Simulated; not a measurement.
# Vibrational spectrum of crystalline Tl

Tl, hexagonal, space group P6₃/mmc (No. 194), with a = 3.586 Å and c = 5.645 Å. The phonons were computed with PBE from force constants that density-functional perturbation theory gave on 3 × 3 × 2 wavevectors (a plane-wave cutoff of 420 eV and 18 × 18 × 10 k-points), at the computed lattice constants. The density of states is smoothed a little.

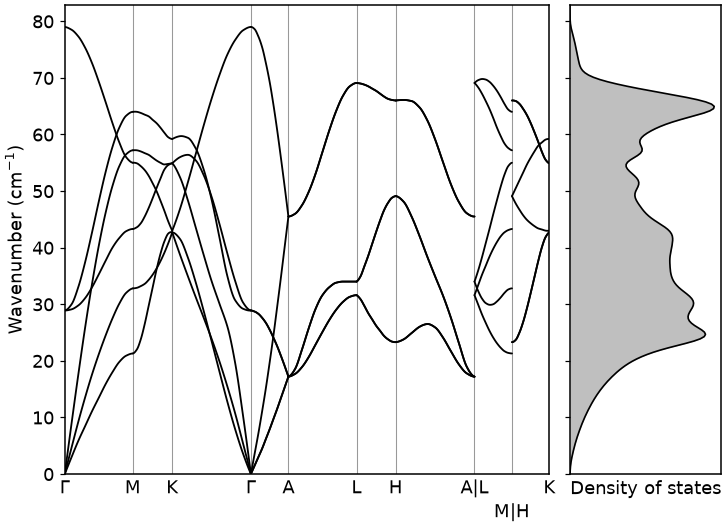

The highest frequency on these lines is 79.0 cm⁻¹, at Γ. Half of the modes lie below 40.0 cm⁻¹. At 300 K the thermal energy kT corresponds to 209 cm⁻¹; the harmonic heat capacity then reaches 100 % of the classical 3R per mole of atoms. The zero-point energy comes to 7.7 meV per atom.

```
point                  frequencies (cm⁻¹)
    Γ           0.0 (3×), 28.9 (2×), 79.0
    M  21.3, 32.8, 43.3, 55.0, 57.2, 64.0
    K    42.7 (2×), 43.0, 54.9 (2×), 59.2
    A                17.2 (4×), 45.5 (2×)
    L     31.6 (2×), 34.0 (2×), 69.1 (2×)
    H     23.3 (2×), 49.1 (2×), 66.0 (2×)
```

Measured cost: 4.5 min on 4 threads of Intel Xeon at 2.70GHz, shared host (DFPT phonons, PBE, Tl, 2 atoms, k-mesh 18×18×10, cutoff 420 eV, q-mesh 3×3×2).
